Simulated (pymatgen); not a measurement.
# Neutron powder lines of Nd₂Fe₂Se₂O₃

Nd₂Fe₂Se₂O₃ is tetragonal, space group I4/mmm (No. 139). What is shown is a simulation from the crystal structure: neutrons of 1.1545 Å, from 2° to 45°, kinematic theory, B factors of 0.5 to 0.9 Å². Lines under 0.5 % of the strongest are left out.

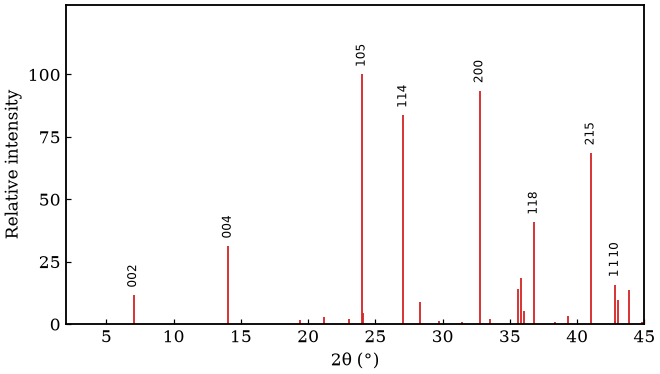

**Which spacing of lattice planes gives the strongest line?** d = λ / (2 sin θ) = 1.1545 / (2 × sin 12.005°) = 2.775 Å; the planes are (105).

**Where would the line at 41.03° stand with neutrons of 1.8 Å?** The spacing stays at 1.647 Å, so sin θ = 1.8 / (2 × 1.647) = 0.5464 and 2θ = 66.2°.

**(200) stands at 32.76° and (004) at 14.05°. What are a and c of this tetragonal cell?** (200) gives a = d√(h² + k²) = 2.047 × 2.000 = 4.09 Å; (004) gives c = 4d = 4 × 4.718 = 18.87 Å.

Run time: 1.5 s on 1 thread of Arm Neoverse V1, shared host (pymatgen, neutron powder pattern, Nd2Fe2Se2O3).
